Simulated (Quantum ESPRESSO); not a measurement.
## Magnetic state of Fe4N from several starts

Wanted: the moments of Fe4N and the energy of each order that was tried.

Main program and level: Quantum ESPRESSO 7.5; PBEsol; plane waves with GBRV 1.5 PBEsol potentials, no spin-orbit coupling.

### Step 1. Set-up

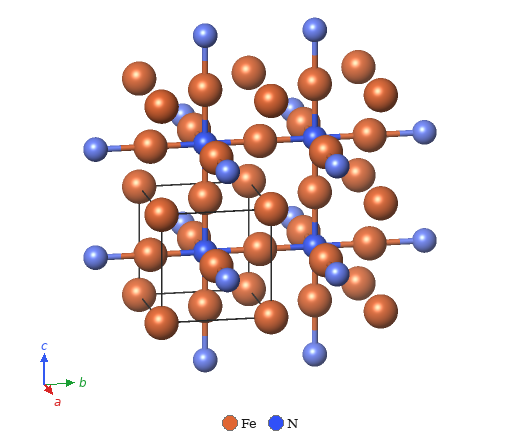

The starting structure, seen slightly off an axis (iron orange, nitrogen blue). 1×2×2 cells are drawn. Some periodic images of atoms are drawn too.

Coordinates:

```cif
data_structure
_symmetry_space_group_name_H-M 'Pm-3m'
_symmetry_Int_Tables_number 221
_cell_length_a 3.6737
_cell_length_b 3.6737
_cell_length_c 3.6737
_cell_angle_alpha 90.000
_cell_angle_beta 90.000
_cell_angle_gamma 90.000
_cell_volume 49.58
loop_
_atom_site_label
_atom_site_type_symbol
_atom_site_symmetry_multiplicity
_atom_site_Wyckoff_symbol
_atom_site_fract_x
_atom_site_fract_y
_atom_site_fract_z
_atom_site_occupancy
Fe1 Fe 3 c 0.00000 0.50000 0.50000 1
Fe2 Fe 1 a 0.00000 0.00000 0.00000 1
N1 N 1 b 0.50000 0.50000 0.50000 1
```

The cell comes from Materials Project 2023-11-01, a database of computed structures, and need not be the stable phase.

### Step 2. Start 1: ferro ++++

The signs are those of the starting moments on the seeded atoms, the atoms that are given a moment.

Contents of pw.in:

```
&CONTROL
  calculation = 'scf'
  prefix = 'pwscf'
  outdir = './tmp'
  pseudo_dir = './pseudo'
  disk_io = 'nowf'
/
&SYSTEM
  ibrav = 0
  celldm(1) = 8
  nat = 5
  ntyp = 2
  ecutwfc = 40
  ecutrho = 280
  nbnd = 51
  occupations = 'smearing'
  smearing = 'fd'
  degauss = 0.0110248
  nspin = 2
  starting_magnetization(1) = 0.175
  starting_magnetization(2) = 0
/
&ELECTRONS
  conv_thr = 1d-08
  electron_maxstep = 150
  mixing_beta = 0.3
/
ATOMIC_SPECIES
Fe     55.8450 fe_pbesol_v1.5.uspp.F.UPF
N      14.0070 n_pbesol_v1.2.uspp.F.UPF
CELL_PARAMETERS alat
   0.8677794801790    0.0000000000000    0.0000000000000
   0.0000000000000    0.8677794801790    0.0000000000000
   0.0000000000000    0.0000000000000    0.8677794801790
ATOMIC_POSITIONS crystal
Fe      0.0000000000    0.5000000000    0.5000000000
Fe      0.5000000000    0.5000000000    0.0000000000
Fe      0.5000000000    0.0000000000    0.5000000000
Fe      0.0000000000    0.0000000000    0.0000000000
N       0.5000000000    0.5000000000    0.5000000000
K_POINTS automatic
10 10 10 0 0 0
```

Run with:

```
$ OMP_NUM_THREADS=1 mpirun -n 4 pw.x -nk 4 -in pw.in > pw.out
```

The log of the run:

```text
Program PWSCF v.7.5 starts

     Message from routine setup:
     using ibrav=0 with symmetry is DISCOURAGED, use correct ibrav instead

     K-points division:     npool     =       4
     Subspace diagonalization in iterative solution of the eigenvalue problem:

     G-vector sticks info
     --------------------
     sticks:   dense  smooth     PW     G-vecs:    dense   smooth      PW
     Sum        1085     609    193                26529    11459    2007

     Using Slab Decomposition

     bravais-lattice index     =            0
     lattice parameter (alat)  =       8.0000  a.u.
     unit-cell volume          =     334.5785 (a.u.)^3
     number of atoms/cell      =            5
     number of atomic types    =            2
     number of electrons       =        69.00
     number of Kohn-Sham states=           51
     kinetic-energy cutoff     =      40.0000  Ry
     charge density cutoff     =     280.0000  Ry
     scf convergence threshold =      1.0E-08
     mixing beta               =       0.3000
     number of iterations used =            8  plain     mixing
     Exchange-correlation= SLA  PW   PSX  PSC
                           (   1   4  10   8   0   0   0)

     celldm(1)=   8.000000  celldm(2)=   0.000000  celldm(3)=   0.000000
     celldm(4)=   0.000000  celldm(5)=   0.000000  celldm(6)=   0.000000

     crystal axes: (cart. coord. in units of alat)
               a(1) = (   0.867779   0.000000   0.000000 )
               a(2) = (   0.000000   0.867779   0.000000 )
               a(3) = (   0.000000   0.000000   0.867779 )

     reciprocal axes: (cart. coord. in units 2 pi/alat)
               b(1) = (  1.152366  0.000000  0.000000 )
               b(2) = (  0.000000  1.152366  0.000000 )
               b(3) = (  0.000000  0.000000  1.152366 )

     PseudoPot. # 1 for Fe read from file:
     fe_pbesol_v1.5.uspp.F.UPF
     Pseudo is Ultrasoft + core correction, Zval = 16.0
     Generated by new atomic code, or converted to UPF format
     Using radial grid of  861 points,  6 beta functions with:
                l(1) =   0
                l(2) =   0
                l(3) =   1
                l(4) =   1
                l(5) =   2
                l(6) =   2
     Q(r) pseudized with  8 coefficients,  rinner =    1.000   1.000   1.000
                                                       1.000   1.000

     PseudoPot. # 2 for N  read from file:
     n_pbesol_v1.2.uspp.F.UPF
     Pseudo is Ultrasoft + core correction, Zval =  5.0
     Generated by new atomic code, or converted to UPF format
     Using radial grid of  729 points,  4 beta functions with:
                l(1) =   0
                l(2) =   0
                l(3) =   1
                l(4) =   1
     Q(r) pseudized with  8 coefficients,  rinner =    0.900   0.900   0.900

     atomic species   valence    mass     pseudopotential
     Fe               16.00    55.84500     Fe( 1.00)
     N                 5.00    14.00700     N ( 1.00)

     Starting magnetic structure
     atomic species   magnetization
     Fe              0.175
     N               0.000

     48 Sym. Ops., with inversion, found

   Cartesian axes

     site n.     atom                  positions (alat units)
         1        Fe     tau(   1) = (   0.0000000   0.4338897   0.4338897  )
         2        Fe     tau(   2) = (   0.4338897   0.4338897   0.0000000  )
         3        Fe     tau(   3) = (   0.4338897   0.0000000   0.4338897  )
         4        Fe     tau(   4) = (   0.0000000   0.0000000   0.0000000  )
         5        N      tau(   5) = (   0.4338897   0.4338897   0.4338897  )

     number of k points=    56  Fermi-Dirac smearing, width (Ry)=  0.0110
                       cart. coord. in units 2pi/alat
        k(    1) = (   0.0000000   0.0000000   0.0000000), wk =   0.0010000
        k(    2) = (   0.0000000   0.0000000   0.1152366), wk =   0.0060000
        k(    3) = (   0.0000000   0.0000000   0.2304733), wk =   0.0060000
        k(    4) = (   0.0000000   0.0000000   0.3457099), wk =   0.0060000
        k(    5) = (   0.0000000   0.0000000   0.4609466), wk =   0.0060000
        [... 51 further k-points ...]

     Dense  grid:    26529 G-vectors     FFT dimensions: (  40,  40,  40)

     Smooth grid:    11459 G-vectors     FFT dimensions: (  27,  27,  27)

     Check: negative core charge=   -0.000061
     Generating pointlists ...
     new r_m :   0.1790 (alat units)  1.4318 (a.u.) for type    1
     new r_m :   0.1790 (alat units)  1.4318 (a.u.) for type    2

     Initial potential from superposition of free atoms

     starting charge      65.0000, renormalised to      69.0000
     Starting wfcs are   56 randomized atomic wfcs

     Self-consistent Calculation

     iteration #  1     ecut=    40.00 Ry     beta= 0.30
     Davidson diagonalization with overlap
     ethr =  1.00E-02,  avg # of iterations =  3.7

     total energy              =   -1018.75983742 Ry
     estimated scf accuracy    <       9.07433766 Ry

     total magnetization       =     6.43 Bohr mag/cell
     absolute magnetization    =     6.60 Bohr mag/cell

     iteration #  2     ecut=    40.00 Ry     beta= 0.30
     Davidson diagonalization with overlap
     ethr =  1.00E-02,  avg # of iterations =  2.0

     total energy              =   -1017.63091759 Ry
     estimated scf accuracy    <      24.73044116 Ry

     total magnetization       =     2.75 Bohr mag/cell
     absolute magnetization    =     2.92 Bohr mag/cell

     iteration #  3     ecut=    40.00 Ry     beta= 0.30
     Davidson diagonalization with overlap
     ethr =  1.00E-02,  avg # of iterations =  2.0

     total energy              =   -1020.67481210 Ry
     estimated scf accuracy    <      13.47485611 Ry

     total magnetization       =     6.32 Bohr mag/cell
     absolute magnetization    =     6.78 Bohr mag/cell

     [... further iterations left out ...]

     iteration # 18     ecut=    40.00 Ry     beta= 0.30
     Davidson diagonalization with overlap
     ethr =  2.26E-09,  avg # of iterations =  1.0

     total energy              =   -1020.93174262 Ry
     estimated scf accuracy    <       0.00000032 Ry

     total magnetization       =     8.01 Bohr mag/cell
     absolute magnetization    =     8.32 Bohr mag/cell

     iteration # 19     ecut=    40.00 Ry     beta= 0.30
     Davidson diagonalization with overlap
     ethr =  4.69E-10,  avg # of iterations =  2.2

     total energy              =   -1020.93174270 Ry
     estimated scf accuracy    <       0.00000003 Ry

     total magnetization       =     8.01 Bohr mag/cell
     absolute magnetization    =     8.32 Bohr mag/cell

     iteration # 20     ecut=    40.00 Ry     beta= 0.30
     Davidson diagonalization with overlap
     ethr =  4.80E-11,  avg # of iterations =  2.0

     total energy              =   -1020.93174273 Ry
     estimated scf accuracy    <       0.00000003 Ry

     total magnetization       =     8.01 Bohr mag/cell
     absolute magnetization    =     8.31 Bohr mag/cell

     iteration # 21     ecut=    40.00 Ry     beta= 0.30
     Davidson diagonalization with overlap
     ethr =  3.67E-11,  avg # of iterations =  1.0

     Magnetic moment per site  (integrated on atomic sphere of radius R)
     atom   1 (R=0.179)  charge= 12.8216  magn=  1.5786
     atom   2 (R=0.179)  charge= 12.8216  magn=  1.5786
     atom   3 (R=0.179)  charge= 12.8216  magn=  1.5786
     atom   4 (R=0.179)  charge= 12.7598  magn=  2.6493
     atom   5 (R=0.179)  charge=  4.0792  magn= -0.0050

     End of self-consistent calculation

     Number of k-points >= 100: set verbosity='high' to print the bands.

     the Fermi energy is    18.5617 ev

!    total energy              =   -1020.93174274 Ry
     estimated scf accuracy    <          2.4E-10 Ry
     smearing contrib. (-TS)   =      -0.02959432 Ry
     internal energy E=F+TS    =   -1020.90214841 Ry

     The total energy is F=E-TS. E is the sum of the following terms:
     one-electron contribution =    -461.84326902 Ry
     hartree contribution      =     273.87176156 Ry
     xc contribution           =    -121.31718164 Ry
     ewald contribution        =    -711.61345931 Ry

     total magnetization       =     8.01 Bohr mag/cell
     absolute magnetization    =     8.31 Bohr mag/cell

     convergence has been achieved in  21 iterations

=------------------------------------------------------------------------------=
   JOB DONE.
=------------------------------------------------------------------------------=
```

Elapsed: 2.2 min, on 4 MPI ranks of Intel Xeon at 2.50GHz (Skylake/Cascade Lake), shared host; peak memory 0.48 GiB; 8.5 min of CPU time.

Spin moment in the atom's sphere by atom:

```
atom  spin moment in the atom's sphere (μB)
 Fe1                                   1.58
 Fe2                                   1.58
 Fe3                                   1.58
 Fe4                                   2.65
  N5                                  -0.01
```

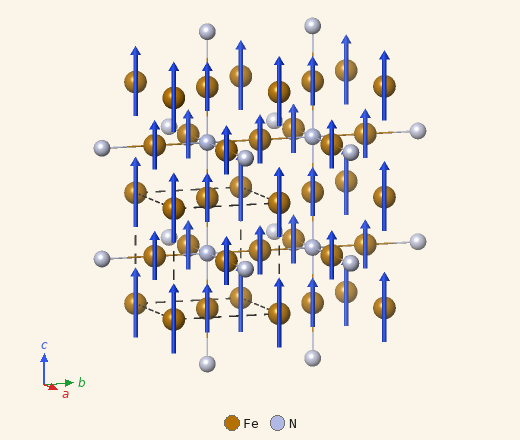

Spin moment in the atom's sphere as arrows, the longest 2.65 μB. Up and down stand for the sign. Arrows give size and sign along the axis of quantisation, drawn up and down the page. 1×2×2 cells are drawn. Some periodic images of atoms are drawn too.

This step gave:

| Quantity | Value |
| --- | --- |
| smearing term TS | 0.4027 eV |
| magnetization | 8.011 μB |
| absolute magnetization | 8.314 μB |
| final state | ferromagnetic |

### Step 3. Run 2 (antiferro ++−−)

Contents of pw.in:

```
&CONTROL
  calculation = 'scf'
  prefix = 'pwscf'
  outdir = './tmp'
  pseudo_dir = './pseudo'
  disk_io = 'nowf'
/
&SYSTEM
  ibrav = 0
  celldm(1) = 8
  nat = 5
  ntyp = 3
  ecutwfc = 40
  ecutrho = 280
  nbnd = 45
  occupations = 'smearing'
  smearing = 'fd'
  degauss = 0.0110248
  nspin = 2
  starting_magnetization(1) = 0.175
  starting_magnetization(2) = -0.175
  starting_magnetization(3) = 0
/
&ELECTRONS
  conv_thr = 1d-08
  electron_maxstep = 150
  mixing_beta = 0.3
/
ATOMIC_SPECIES
Fe1    55.8450 fe_pbesol_v1.5.uspp.F.UPF
Fe2    55.8450 fe_pbesol_v1.5.uspp.F.UPF
N      14.0070 n_pbesol_v1.2.uspp.F.UPF
CELL_PARAMETERS alat
   0.8677794801790    0.0000000000000    0.0000000000000
   0.0000000000000    0.8677794801790    0.0000000000000
   0.0000000000000    0.0000000000000    0.8677794801790
ATOMIC_POSITIONS crystal
Fe1     0.0000000000    0.5000000000    0.5000000000
Fe1     0.5000000000    0.5000000000    0.0000000000
Fe2     0.5000000000    0.0000000000    0.5000000000
Fe2     0.0000000000    0.0000000000    0.0000000000
N       0.5000000000    0.5000000000    0.5000000000
K_POINTS automatic
10 10 10 0 0 0
```

The log of the run:

```text
[banner, memory and clock lines left out]
Program PWSCF v.7.5 starts

     Message from routine setup:
     using ibrav=0 with symmetry is DISCOURAGED, use correct ibrav instead

     bravais-lattice index     =            0
     lattice parameter (alat)  =       8.0000  a.u.
     unit-cell volume          =     334.5785 (a.u.)^3
     number of atoms/cell      =            5
     number of atomic types    =            3
     number of electrons       =        69.00
     number of Kohn-Sham states=           45
     kinetic-energy cutoff     =      40.0000  Ry
     charge density cutoff     =     280.0000  Ry
     scf convergence threshold =      1.0E-08
     mixing beta               =       0.3000
     number of iterations used =            8  plain     mixing
     Exchange-correlation= SLA  PW   PSX  PSC
                           (   1   4  10   8   0   0   0)

     celldm(1)=   8.000000  celldm(2)=   0.000000  celldm(3)=   0.000000
     celldm(4)=   0.000000  celldm(5)=   0.000000  celldm(6)=   0.000000

     crystal axes: (cart. coord. in units of alat)
               a(1) = (   0.867779   0.000000   0.000000 )
               a(2) = (   0.000000   0.867779   0.000000 )
               a(3) = (   0.000000   0.000000   0.867779 )

     reciprocal axes: (cart. coord. in units 2 pi/alat)
               b(1) = (  1.152366  0.000000  0.000000 )
               b(2) = (  0.000000  1.152366  0.000000 )
               b(3) = (  0.000000  0.000000  1.152366 )

     PseudoPot. # 1 for Fe read from file:
     fe_pbesol_v1.5.uspp.F.UPF
     Pseudo is Ultrasoft + core correction, Zval = 16.0

     PseudoPot. # 2 for Fe read from file:
     fe_pbesol_v1.5.uspp.F.UPF
     Pseudo is Ultrasoft + core correction, Zval = 16.0

     PseudoPot. # 3 for N  read from file:
     n_pbesol_v1.2.uspp.F.UPF
     Pseudo is Ultrasoft + core correction, Zval =  5.0

     atomic species   valence    mass     pseudopotential
     Fe1              16.00    55.84500     Fe( 1.00)
     Fe2              16.00    55.84500     Fe( 1.00)
     N                 5.00    14.00700     N ( 1.00)

     Starting magnetic structure
     atomic species   magnetization
     Fe1             0.175
     Fe2            -0.175
     N               0.000

     16 Sym. Ops., with inversion, found

   Cartesian axes

     site n.     atom                  positions (alat units)
         1        Fe1    tau(   1) = (   0.0000000   0.4338897   0.4338897  )
         2        Fe1    tau(   2) = (   0.4338897   0.4338897   0.0000000  )
         3        Fe2    tau(   3) = (   0.4338897   0.0000000   0.4338897  )
         4        Fe2    tau(   4) = (   0.0000000   0.0000000   0.0000000  )
         5        N      tau(   5) = (   0.4338897   0.4338897   0.4338897  )

     number of k points=   126  Fermi-Dirac smearing, width (Ry)=  0.0110

     Number of k-points >= 100: set verbosity='high' to print them.

     Dense  grid:    26529 G-vectors     FFT dimensions: (  40,  40,  40)

     Smooth grid:    11459 G-vectors     FFT dimensions: (  27,  27,  27)

     Check: negative core charge=   -0.000061
     Generating pointlists ...
     new r_m :   0.1790 (alat units)  1.4318 (a.u.) for type    1
     new r_m :   0.1790 (alat units)  1.4318 (a.u.) for type    2
     new r_m :   0.1790 (alat units)  1.4318 (a.u.) for type    3

     Initial potential from superposition of free atoms

     starting charge      65.0000, renormalised to      69.0000
     Starting wfcs are   56 randomized atomic wfcs

     Self-consistent Calculation

     iteration #  1     ecut=    40.00 Ry     beta= 0.30
     Davidson diagonalization with overlap
     ethr =  1.00E-02,  avg # of iterations =  2.3

     total energy              =   -1018.80501922 Ry
     estimated scf accuracy    <       9.01362054 Ry

     total magnetization       =     0.10 Bohr mag/cell
     absolute magnetization    =     6.86 Bohr mag/cell

     iteration #  2     ecut=    40.00 Ry     beta= 0.30
     Davidson diagonalization with overlap
     ethr =  1.00E-02,  avg # of iterations =  2.1

     total energy              =   -1017.71336091 Ry
     estimated scf accuracy    <      23.46507683 Ry

     total magnetization       =     0.39 Bohr mag/cell
     absolute magnetization    =     3.62 Bohr mag/cell

     [... further iterations left out ...]

     iteration # 74     ecut=    40.00 Ry     beta= 0.30
     Davidson diagonalization with overlap
     ethr =  1.27E-10,  avg # of iterations =  1.0

     total energy              =   -1020.93174273 Ry
     estimated scf accuracy    <       0.00000001 Ry

     total magnetization       =    -8.01 Bohr mag/cell
     absolute magnetization    =     8.31 Bohr mag/cell

     iteration # 75     ecut=    40.00 Ry     beta= 0.30
     Davidson diagonalization with overlap
     ethr =  1.69E-11,  avg # of iterations =  2.0

     Magnetic moment per site  (integrated on atomic sphere of radius R)
     atom   1 (R=0.179)  charge= 12.8215  magn= -1.5786
     atom   2 (R=0.179)  charge= 12.8215  magn= -1.5786
     atom   3 (R=0.179)  charge= 12.8216  magn= -1.5782
     atom   4 (R=0.179)  charge= 12.7598  magn= -2.6493
     atom   5 (R=0.179)  charge=  4.0792  magn=  0.0050

     End of self-consistent calculation

     Number of k-points >= 100: set verbosity='high' to print the bands.

     the Fermi energy is    18.5617 ev

!    total energy              =   -1020.93174273 Ry
     estimated scf accuracy    <          3.8E-09 Ry
     smearing contrib. (-TS)   =      -0.02959461 Ry
     internal energy E=F+TS    =   -1020.90214812 Ry

     The total energy is F=E-TS. E is the sum of the following terms:
     one-electron contribution =    -461.84320740 Ry
     hartree contribution      =     273.87166063 Ry
     xc contribution           =    -121.31714204 Ry
     ewald contribution        =    -711.61345931 Ry

     total magnetization       =    -8.01 Bohr mag/cell
     absolute magnetization    =     8.31 Bohr mag/cell

     convergence has been achieved in  75 iterations
```

The job ended after 16 min (4 MPI ranks; peak memory 0.61 GiB; 63 min of CPU time).

(Part 1 of 2 ends here.)

[Logs and program files are shortened in this print: banners, set-up blocks, solver, clock and traceback lines can be left out without a mark of their own.]

[Logs are printed without paths, hosts, clocks, repeated set-up lines and the standing remarks that a program may print on its own settings, such as how far it seeks lower states.]

[Hosts, paths, dates, database ids (printed as entryN), source tags and the programs' standing remarks are cut or masked in the printed files.]

[Where a cell is said to come from a database of computed structures, the database is the Materials Project.]
